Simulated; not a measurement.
# Spin-resolved bands of AlFe₃

AlFe₃ in the cubic space group Fm3̄m, with a = 5.774 Å. Its bands are unfolded onto a lattice whose cell is four times smaller. The run ends with a net moment of 7.4 μB a cell. Computed with r²SCAN (a plane-wave cutoff of 500 eV and 10 × 10 × 10 k-points). Zero is the Fermi level.

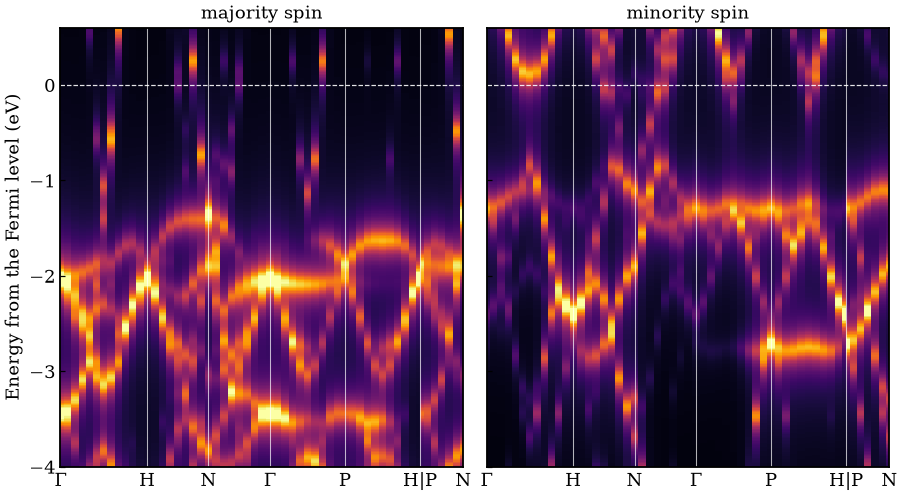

Both spins have states at or near the Fermi level along this path. The state was reached from one start with parallel moments; other magnetic orders weren't compared here. r²SCAN tends to exaggerate moments in metals, and gives one to some in which none is measured. For this picture levels are drawn 200 meV wide (full width at half height); bright means much weight. The run says nothing on whether this crystal structure is the stable one. Spin–orbit coupling is left out.

Run time: 13 s on 4 threads of Intel Xeon Platinum 8559C (Emerald Rapids), shared host (SCF, states at listed k-points, bands and DOS, r2SCAN, spin-polarised, AlFe3, 4 atoms, k-mesh 10×10×10, cutoff 500 eV, dense mesh 14×14×14).
